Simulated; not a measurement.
# EuSe: spin-wave dispersion

EuSe (space group Fm3̄m, No. 225), with a = 6.191 Å. Magnons computed with PBEsol with a Hubbard term (U − J = 6.0 eV on Eu, a chosen value on which the result depends), from exchange couplings between the atomic moments.

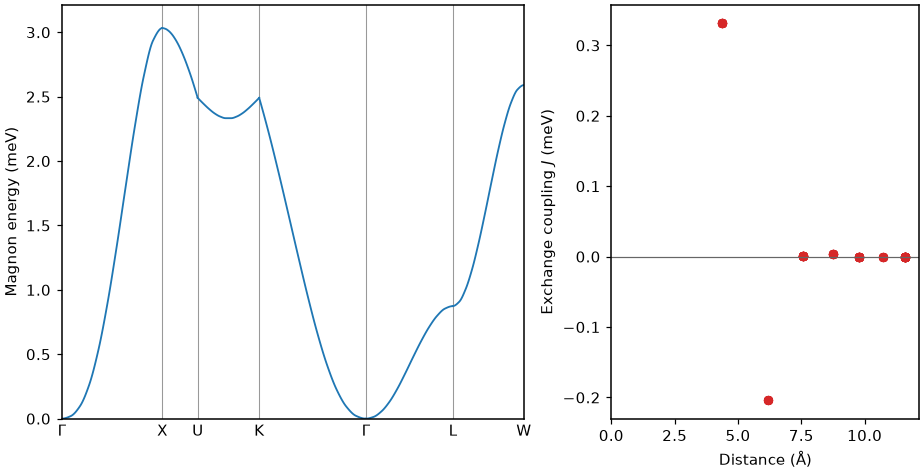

The order computed is ferromagnetic, with moments of 6.89 μB on Eu. It is the lowest of the few orders that were tried for this material, which needn't be the order found in nature. The one branch reaches up to 3.0 meV, at X. From Γ towards X the energy starts as the square of the wavevector, as it should in a ferromagnet. The right-hand panel shows the strongest couplings. The largest, 0.3 meV between Eu atoms 4.38 Å apart, favours parallel moments. Energies are minus the sum of J e·e′ over all pairs, each counted twice, with unit vectors e. The calculation knows no magnetic anisotropy, which would open a small gap at Γ.

Cost of the run (SCF, exchange couplings and bands, from a saved state, PBEsol+U, spin-polarised, EuSe, 2 atoms, k-mesh 8×8×8, cutoff 420 eV): 90 s of wall time on 2 threads of Arm Neoverse V2, shared host. The earlier runs whose files it reads are not counted.
